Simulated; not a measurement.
# Real and imaginary parts of ε for NaI

NaI, cubic, space group Fm3̄m (No. 225); a = 6.473 Å. The run used r²SCAN, for independent particles, on a mesh of 8 × 8 × 8 k-points, with Gaussian lines of 0.17 eV full width.

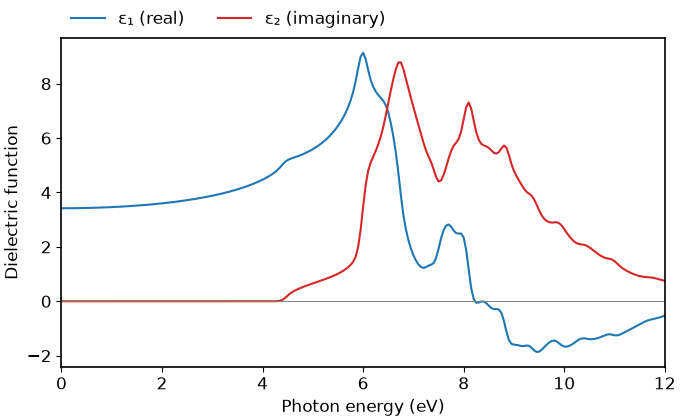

The curve of ε₁ starts from ε∞ = 3.42, which gives a refractive index of 1.85 for light well below the gap. ε₂ is largest at 6.8 eV, where it reaches 8.78, with a further clear peak at 8.1 eV. ε₁ turns negative at 8.2 eV. The smallest vertical gap on the mesh is 4.43 eV.

Small bumps, above all near the onset, can be left over from the k-mesh. No excitons are included, and in a crystal with so wide a gap they dominate the measured onset. Local fields are left out too. r²SCAN as a rule gives too small a gap, so direct absorption probably starts at a higher energy in the real crystal. Spin–orbit coupling, sizeable for I, isn't included.

Unless a measurement is named, the values are calculated.

Run time: 11 s on 4 threads of Arm Neoverse V2, shared host (SCF and optical response, r2SCAN, NaI, 2 atoms, k-mesh 6×6×6, cutoff 500 eV, dense mesh 8×8×8).
